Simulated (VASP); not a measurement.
Geometry relaxation, with input and output: Y2H2C (part 1 of 2)

- system: Y2H2C (5 atoms in the cell)
- method: Kohn-Sham DFT of a periodic cell, PBE, VASP PAW PBE potentials, recommended, no spin polarisation (VASP 6.6.1)

The structure derives from an entry of the Crystallography Open Database. Some settings of this run were made unusual or wrong on purpose.

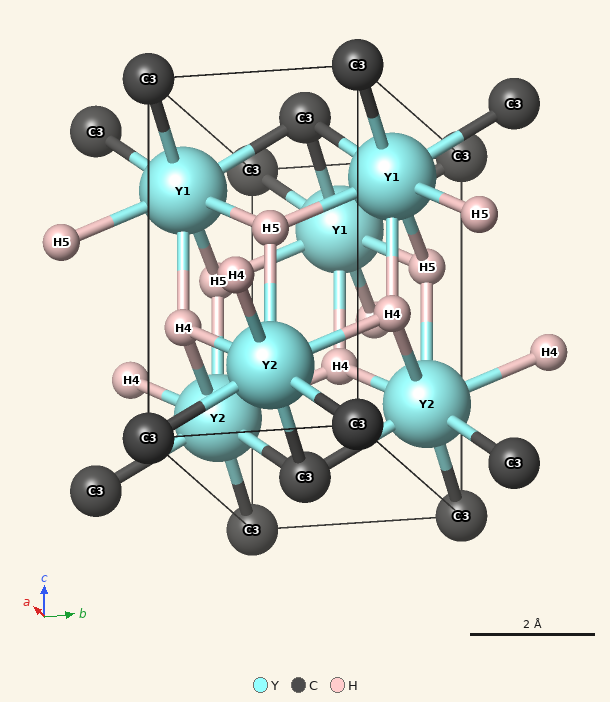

The starting structure (ball-and-stick view of the cell 2 times as large as that of the calculation, set on its symmetry axes, seen at an oblique angle; bonded neighbours outside the cell are drawn too; atoms are numbered from 1 in the order of the input).

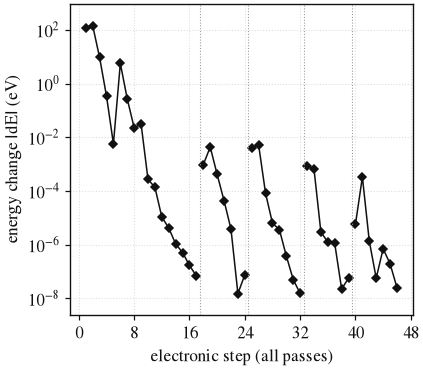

Convergence of the self-consistent field: energy change |dE| against the electronic step. Each stretch between dotted lines is the SCF of one geometry step of a relaxation. The 5 ionic steps take 7 to 17 electronic steps each. The density is held fixed in the first few steps, and dE rises again when its update begins.

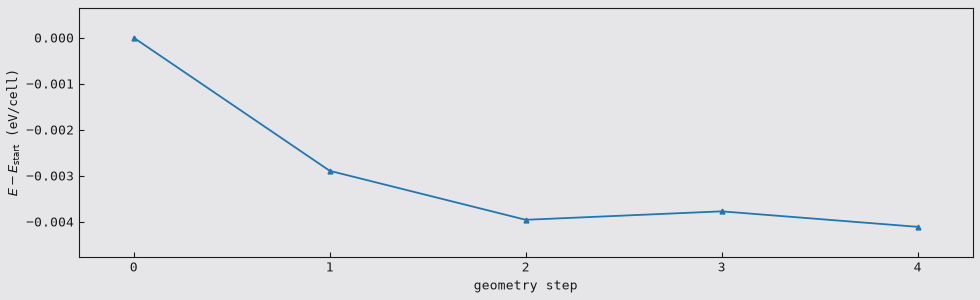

Progress of the relaxation, step by step (steps are counted from 0).

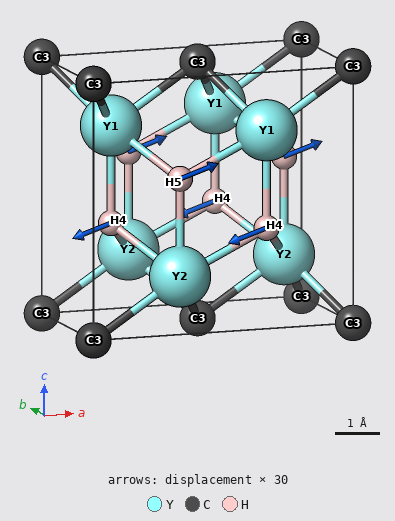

The starting structure with the displacements as blue arrows, magnified 30 times (ball-and-stick view of the cell 2 times as large as that of the calculation, set on its symmetry axes, seen slightly off an axis). The energy falls by 4.1 meV per cell of the calculation in 4 geometry steps. Largest force component: 0.11 eV/Å at the start, 0.0016 eV/Å at the end. The largest moves, 0.033 Å, are those of H4 and H5. By element the largest moves are H 0.033 Å, Y 0.002 Å. C stays in place. The cell doesn't change. Among the contacts that change: Y1–H5 2.335 → 2.300 Å, Y1–H4 2.282 → 2.292 Å. The space group stays C2/m (No. 12). (Atoms are counted from 1 in the order of the input.)

The input and output of the run follow.

### INCAR
```
SYSTEM = Y2H2C
PREC = Accurate
ENCUT = 520
EDIFF = 1E-7
ISMEAR = -1
SIGMA = 0.05
LREAL = .FALSE.
LASPH = .TRUE.
NELM = 91
ALGO = Normal
ISIF = 2
LWAVE = .FALSE.
LCHARG = .FALSE.
GGA = PE
IBRION = 1
NSW = 30
EDIFFG = -0.01
POTIM = 3.0
```

### KPOINTS
```
Automatic mesh
0
G
  6 6 4
  0 0 0
```

### POSCAR
```
Y2H2C
1.0
    3.5093760000      0.0000000000      0.0000000000
   -1.7546880000      3.1658424661      0.0000000000
    0.0000000000      0.0000000000      5.9973000000
Y C H
2 1 2
Direct
    0.6666666667      0.3333333333      0.7735000000
    0.3333333333      0.6666666667      0.2265000000
    0.0000000000      0.0000000000      0.0000000000
    0.6666666667      0.3333333333      0.3930000000
    0.3333333333      0.6666666667      0.6070000000
```

Launched with:
```bash
cat potpaw_PBE.64/Y_sv/POTCAR potpaw_PBE.64/C/POTCAR potpaw_PBE.64/H/POTCAR > POTCAR
mpirun -np 1 vasp_std > vasp.out
```

### OSZICAR
```
N       E                     dE             d eps       ncg     rms          rms(c)
DAV:   1     0.116282551314E+03    0.11628E+03   -0.14611E+04  1692   0.151E+03
DAV:   2    -0.277210541009E+02   -0.14400E+03   -0.14031E+03  2222   0.314E+02
DAV:   3    -0.371220577821E+02   -0.94010E+01   -0.93573E+01  2778   0.599E+01
DAV:   4    -0.374632711374E+02   -0.34121E+00   -0.34100E+00  2346   0.104E+01
DAV:   5    -0.374689546267E+02   -0.56835E-02   -0.56831E-02  2488   0.123E+00    0.466E+01
DAV:   6    -0.318515953598E+02    0.56174E+01   -0.41970E+01  1794   0.278E+01    0.387E+01
DAV:   7    -0.315832626761E+02    0.26833E+00   -0.42904E+00  1856   0.990E+00    0.236E+01
DAV:   8    -0.315608294387E+02    0.22433E-01   -0.11125E+00  2508   0.576E+00    0.508E+00
DAV:   9    -0.315294561498E+02    0.31373E-01   -0.14993E-01  1926   0.228E+00    0.168E+00
DAV:  10    -0.315297267475E+02   -0.27060E-03   -0.22610E-02  2616   0.993E-01    0.377E-01
DAV:  11    -0.315295900177E+02    0.13673E-03   -0.26895E-03  2014   0.302E-01    0.164E-01
DAV:  12    -0.315296006870E+02   -0.10669E-04   -0.60792E-04  2360   0.165E-01    0.400E-02
DAV:  13    -0.315296048587E+02   -0.41717E-05   -0.48492E-05  2550   0.425E-02    0.250E-02
DAV:  14    -0.315296059229E+02   -0.10642E-05   -0.10211E-05  2088   0.213E-02    0.242E-02
DAV:  15    -0.315296054136E+02    0.50928E-06   -0.15707E-06  1988   0.685E-03    0.229E-03
DAV:  16    -0.315296052461E+02    0.16749E-06   -0.31215E-07  1582   0.362E-03    0.247E-03
DAV:  17    -0.315296053145E+02   -0.68413E-07   -0.31382E-08  1064   0.127E-03
   1 F= -.31529605E+02 E0= -.31527291E+02  d E =-.315296E+02
       N       E                     dE             d eps       ncg     rms          rms(c)
DAV:   1    -0.315286478394E+02    0.95741E-03   -0.18875E+00  1700   0.110E+01    0.734E-01
DAV:   2    -0.315329557243E+02   -0.43079E-02   -0.60775E-02  2078   0.174E+00    0.510E-01
DAV:   3    -0.315325450721E+02    0.41065E-03   -0.25531E-03  2044   0.370E-01    0.167E-01
DAV:   4    -0.315325019592E+02    0.43113E-04   -0.26106E-04  2064   0.121E-01    0.199E-02
DAV:   5    -0.315324981547E+02    0.38045E-05   -0.23387E-05  2066   0.438E-02    0.764E-03
DAV:   6    -0.315324981396E+02    0.15080E-07   -0.29385E-06  2218   0.155E-02    0.433E-03
DAV:   7    -0.315324982145E+02   -0.74919E-07   -0.33802E-07  1834   0.474E-03
   2 F= -.31532498E+02 E0= -.31530166E+02  d E =-.289290E-02
       N       E                     dE             d eps       ncg     rms          rms(c)
DAV:   1    -0.315283658089E+02    0.41323E-02   -0.10706E+00  1696   0.891E+00    0.384E-01
DAV:   2    -0.315334844839E+02   -0.51187E-02   -0.55982E-02  2010   0.166E+00    0.292E-01
DAV:   3    -0.315335659435E+02   -0.81460E-04   -0.15812E-03  2338   0.251E-01    0.183E-01
DAV:   4    -0.315335596217E+02    0.63218E-05   -0.16747E-04  1998   0.151E-01    0.123E-02
DAV:   5    -0.315335632460E+02   -0.36243E-05   -0.42925E-05  2298   0.475E-02    0.830E-03
DAV:   6    -0.315335628656E+02    0.38035E-06   -0.24711E-06  2040   0.161E-02    0.413E-03
DAV:   7    -0.315335628155E+02    0.50180E-07   -0.11172E-06  1878   0.103E-02    0.104E-03
DAV:   8    -0.315335628307E+02   -0.15239E-07   -0.12025E-07  1222   0.262E-03
   3 F= -.31533563E+02 E0= -.31531247E+02  d E =-.106462E-02
       N       E                     dE             d eps       ncg     rms          rms(c)
DAV:   1    -0.315327149493E+02    0.84787E-03   -0.15379E-01  1696   0.338E+00    0.262E-01
DAV:   2    -0.315333842629E+02   -0.66931E-03   -0.81811E-03  2286   0.631E-01    0.159E-01
DAV:   3    -0.315333813035E+02    0.29594E-05   -0.26913E-04  2010   0.123E-01    0.592E-02
DAV:   4    -0.315333800589E+02    0.12445E-05   -0.67490E-05  2138   0.451E-02    0.200E-02
DAV:   5    -0.315333789419E+02    0.11170E-05   -0.12798E-05  2034   0.159E-02    0.566E-03
DAV:   6    -0.315333789641E+02   -0.22201E-07   -0.11638E-06  1972   0.988E-03    0.237E-03
DAV:   7    -0.315333790207E+02   -0.56605E-07   -0.13187E-07  1244   0.309E-03
   4 F= -.31533379E+02 E0= -.31530947E+02  d E =0.183810E-03
       N       E                     dE             d eps       ncg     rms          rms(c)
DAV:   1    -0.315333846896E+02   -0.57255E-05   -0.76499E-02  1692   0.238E+00    0.188E-01
DAV:   2    -0.315337151422E+02   -0.33045E-03   -0.42030E-03  2320   0.453E-01    0.114E-01
DAV:   3    -0.315337164869E+02   -0.13447E-05   -0.12818E-04  2030   0.846E-02    0.436E-02
DAV:   4    -0.315337165434E+02   -0.56423E-07   -0.33203E-05  2108   0.313E-02    0.155E-02
DAV:   5    -0.315337158398E+02    0.70355E-06   -0.67335E-06  2030   0.115E-02    0.454E-03
DAV:   6    -0.315337156440E+02    0.19584E-06   -0.58999E-07  2016   0.685E-03    0.178E-03
DAV:   7    -0.315337156189E+02    0.25077E-07   -0.46779E-08  1038   0.188E-03
   5 F= -.31533716E+02 E0= -.31531372E+02  d E =-.336598E-03
```

### Parts of OUTCAR
```
SYSTEM = Y2H2C
   PREC = Accurate
   ENCUT = 520
   EDIFF = 1E-7
   ISMEAR = -1
   LREAL = .FALSE.
   LASPH = .TRUE.
   NELM = 91
   ISIF = 2
   GGA = PE
   IBRION = 1
   NSW = 30
   EDIFFG = -0.01
   POTIM = 3.0

 ion  position               nearest neighbor table
   1  0.667  0.333  0.773-   5 2.28   5 2.28   4 2.28   5 2.33   3 2.46   3 2.46   3 2.51   2 3.40
                             2 3.40   2 3.44   2 3.87   2 3.87   2 3.90
   2  0.333  0.667  0.227-   4 2.28   4 2.28   5 2.28   4 2.33   3 2.46   3 2.46   3 2.51   1 3.40
                             1 3.40   1 3.44   1 3.87   1 3.87   1 3.90
   3  0.000  0.000  0.000-   1 2.46   2 2.46   1 2.46   2 2.46   1 2.51   2 2.51
   4  0.667  0.333  0.393-   2 2.28   2 2.28   1 2.28   2 2.33
   5  0.333  0.667  0.607-   1 2.28   1 2.28   2 2.28   1 2.33

  LATTYP: Found a base centered orthorhombic cell.
 ALAT       =     3.5093760000
 B/A-ratio  =     1.8042195912
 C/A-ratio  =     1.7089362895

  Lattice vectors:

 A1 = (   1.7546880000,  -3.1658424661,   0.0000000000)
 A2 = (   1.7546880000,   3.1658424661,   0.0000000000)
 A3 = (   0.0000000000,   0.0000000000,   5.9973000000)

Analysis of symmetry for initial positions (statically):
=====================================================================
 Subroutine PRICEL returns:
 Original cell was already a primitive cell.

 Routine SETGRP: Setting up the symmetry group for a
 base centered orthorhombic supercell.

 Subroutine GETGRP returns: Found  4 space group operations
 (whereof  4 operations were pure point group operations)
 out of a pool of  8 trial point group operations.

The static configuration has the point symmetry C_2h.

Analysis of symmetry for dynamics (positions and initial velocities):
=====================================================================
 Subroutine PRICEL returns:
 Original cell was already a primitive cell.

 Routine SETGRP: Setting up the symmetry group for a
 base centered orthorhombic supercell.

 Subroutine GETGRP returns: Found  4 space group operations
 (whereof  4 operations were pure point group operations)
 out of a pool of  8 trial point group operations.

The dynamic configuration has the point symmetry C_2h.

 Subroutine INISYM returns: Found  4 space group operations
 (whereof  4 operations are pure point group operations),
 and found     1 'primitive' translations

----------------------------------------------------------------------------------------

                                     Primitive cell

  volume of cell :      66.6308

  direct lattice vectors                    reciprocal lattice vectors
     3.509376000  0.000000000  0.000000000     0.284950943  0.157935843  0.000000000
    -1.754688000  3.165842466  0.000000000     0.000000000  0.315871687  0.000000000
     0.000000000  0.000000000  5.997300000     0.000000000  0.000000000  0.166741700

  length of vectors
     3.509376000  3.619597836  5.997300000     0.325792527  0.315871687  0.166741700

  position of ions in fractional coordinates (direct lattice)
     0.666666667  0.333333333  0.773500000
     0.333333333  0.666666667  0.226500000
     0.000000000  0.000000000  0.000000000
     0.666666667  0.333333333  0.393000000
     0.333333333  0.666666667  0.607000000

  ion indices of the primitive-cell ions
   primitive index   ion index
                 1           1
                 2           2
                 3           3
                 4           4
                 5           5

----------------------------------------------------------------------------------------

 KPOINTS: Automatic mesh

Automatic generation of k-mesh.
 Grid dimensions read from file:
 generate k-points for:    6    6    4

 Generating k-lattice:

  Cartesian coordinates                     Fractional coordinates (reciprocal lattice)
     0.047491824  0.026322641  0.000000000     0.166666667  0.000000000  0.000000000
     0.000000000  0.052645281  0.000000000     0.000000000  0.166666667  0.000000000
     0.000000000  0.000000000  0.041685425     0.000000000  0.000000000  0.250000000

  Length of vectors
     0.054298754  0.052645281  0.041685425

  Shift w.r.t. Gamma in fractional coordinates (k-lattice)
     0.000000000  0.000000000  0.000000000

 Subroutine IBZKPT returns following result:
 ===========================================

 Found     47 irreducible k-points:

 Following reciprocal coordinates:
            Coordinates               Weight
  0.000000  0.000000  0.000000      1.000000
  0.166667  0.000000  0.000000      4.000000
  0.333333  0.000000  0.000000      4.000000
  0.500000  0.000000  0.000000      2.000000
  0.000000  0.166667  0.000000      2.000000
  0.166667  0.166667  0.000000      4.000000
  0.333333  0.166667  0.000000      4.000000
  0.500000  0.166667  0.000000      4.000000
 -0.333333  0.166667  0.000000      2.000000
  0.000000  0.333333  0.000000      2.000000
  0.166667  0.333333  0.000000      4.000000
  0.333333  0.333333  0.000000      2.000000
  0.000000  0.500000  0.000000      1.000000
  0.000000  0.000000  0.250000      2.000000
  0.166667  0.000000  0.250000      4.000000
 -0.166667  0.000000  0.250000      4.000000
  0.333333  0.000000  0.250000      4.000000
 -0.333333 -0.000000  0.250000      4.000000
  0.500000  0.000000  0.250000      4.000000
  0.000000  0.166667  0.250000      2.000000
  0.000000 -0.166667  0.250000      2.000000
  0.166667  0.166667  0.250000      4.000000
 -0.166667 -0.166667  0.250000      4.000000
  0.333333  0.166667  0.250000      4.000000
 [... further k-points ...]
   k-points           NKPTS =     47   k-points in BZ     NKDIM =     47   number of bands    NBANDS=     18
   number of dos      NEDOS =    301   number of ions     NIONS =      5
   total plane-waves  NPLWV =  37632
   dimension x,y,z NGX =    28 NGY =   28 NGZ =   48
   dimension x,y,z NGXF=    56 NGYF=   56 NGZF=   96
   ions per type =               2   1   2
   NGX,Y,Z   is equivalent  to a cutoff of  13.26, 12.86, 13.31 a.u.
   NGXF,Y,Z  is equivalent  to a cutoff of  26.53, 25.72, 26.61 a.u.
 SYSTEM =  Y2H2C
   PREC   = accura    normal or accurate (medium, high low for compatibility)
   ISTART =      0    job   : 0-new  1-cont  2-samecut
   ICHARG =      2    charge: 1-file 2-atom 10-const
   ISPIN  =      1    spin polarized calculation?
   LNONCOLLINEAR =      F non collinear calculations
   LSORBIT =      F    spin-orbit coupling
   LASPH  =      T    aspherical Exc in radial PAW
   ENCUT  =  520.0 eV  38.22 Ry    6.18 a.u.   6.53  6.73 11.15*2*pi/ulx,y,z
   NELM   =     91;   NELMIN=  2; NELMDL= -5     # of ELM steps
   EDIFF  = 0.1E-06   stopping-criterion for ELM
   LREAL  =      F    real-space projection
   EDIFFG = -.1E-01   stopping-criterion for IOM
   NSW    =     30    number of steps for IOM
   IBRION =      1    ionic relax: 0-MD 1-quasi-New 2-CG
   NFREE  =      0    steps in history (QN), initial steepest desc. (CG)
   ISIF   =      2    stress and relaxation
   ISYM   =      2    0-nonsym 1-usesym 2-fastsym
   POTIM  = 3.0000    time-step for ionic-motion
   TEBEG  =    0.0;   TEEND  =   0.0 temperature during run
   PSTRESS=    0.0 pullay stress
   NELECT =      28.0000    total number of electrons
   NUPDOWN=      -1.0000    fix difference up-down
   EMIN   =  10.00;   EMAX   =-10.00  energy-range for DOS
   EFERMI =   0.00;   METHOD = LEGACY
   ISMEAR =    -1;   SIGMA  =   0.05  broadening in eV -4-tet -1-fermi 0-gaus
   EFERMI_NEDOS =   21; number of points for ismear=-14 and -15
   IALGO  =     38    algorithm
   IMIX   =      4    mixing-type and parameters
     AMIX     =   0.40;   BMIX     =  1.00
     AMIX_MAG =   1.60;   BMIX_MAG =  1.00
  volume/ion in A,a.u.               =      13.33        89.93
  Fermi-wavevector in a.u.,A,eV,Ry     =   1.226222  2.317224 20.458005  1.503621
  Thomas-Fermi vector in A             =   2.361231
   LORBIT       =      0    0 simple, 1 ext, 2 COOP (PROOUT), +10 PAW based schemes
   GGA     = PE    functional components
   LHFCALC =     F    Hartree Fock is set to
   AEXX    =    0.0000 exact exchange contribution
   IVDW    =     0    specifies the selected vdW correction
   LEPSILON=     F    determine dielectric tensor
   LRPA    =     F    only Hartree local field effects (RPA)
 quasi-Newton-method for relaxation of ions
 non-spin polarized calculation
  energy-cutoff  :      520.00
  volume of cell :       66.63
 maximum number of plane-waves:      1818
 NGX is ok and might be reduce to    28
   NGX = 13   NGY = 13   NGZ = 23

--------------------------------------- Ionic step        1  -------------------------------------------

 number of electron      28.0000000 magnetization

 Free energy of the ion-electron system (eV)
  ---------------------------------------------------
  ext. energy  EPLUGINS =         0.00000000
  ---------------------------------------------------
  free energy    TOTEN  =       -31.52960531 eV

  energy without entropy =      -31.52497576  energy(sigma->0) =      -31.52729054

------------------------ aborting loop because EDIFF is reached ----------------------------------------

  FORCE on cell =-STRESS in cart. coord.  units (eV):
  Direction    XX          YY          ZZ          XY          YZ          ZX
  --------------------------------------------------------------------------------------
  -------------------------------------------------------------------------------------
  Total        4.0394445      1.0532383      1.1527042      0.0000000     -0.1533621      0.0000000
  in kB       97.1308643     25.3257472     27.7174633      0.0000000     -3.6876837      0.0000000
  external PRESSURE =      50.0580250 kB  Pullay stress =       0.0000000 kB

 VOLUME and BASIS-vectors are now :
```

Time and hardware: the PBE relaxation behind this (5 atoms in its input) took 2.6 min (wall time) on one MPI rank of Intel Xeon Platinum 8488C (Sapphire Rapids). The host was shared with other jobs.
